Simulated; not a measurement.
# Mg on the Sc site in MgSc₂S₄: how the atoms around it move

Mg on the Sc site in MgSc₂S₄, a crystal with space group Fd3̄m: neutral, in a supercell of 56 atoms whose total spin moment was set to 1 μB. The atoms were relaxed with PBEsol.

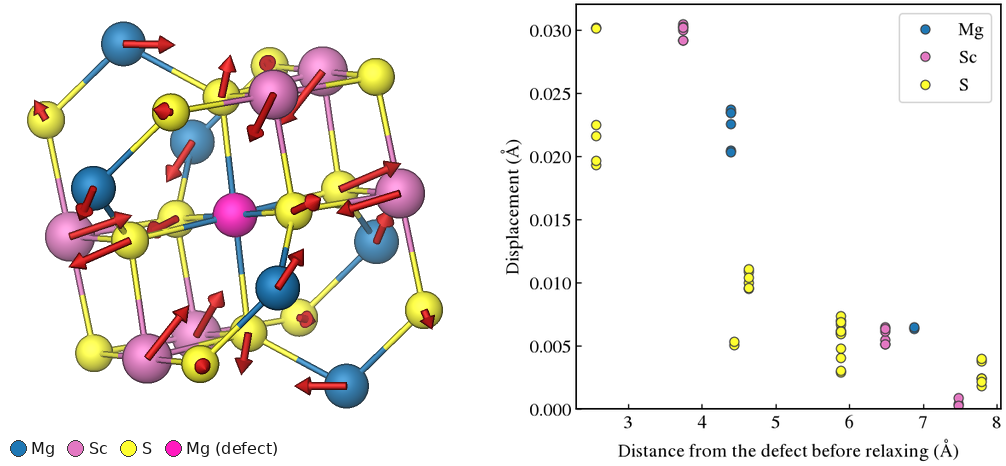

Left: the surroundings of the defect before relaxing, with arrows 49 times as long as the displacements. Right: how far each other atom moves.

The nearest neighbours of the Mg atom are six S. Their distance from it grows from 2.56 to 2.59 Å on average. The largest displacement of another atom is 0.03 Å; beyond 5.3 Å, half the shortest distance between a defect and its periodic image, no atom moves by more than 0.01 Å.

Run time: 4 min on 4 threads of Arm Neoverse V2, shared host (relaxation of atoms, PBEsol, spin-polarised, Mg9Sc15S32, 56 atoms, k-mesh 1×1×1, cutoff 420 eV).
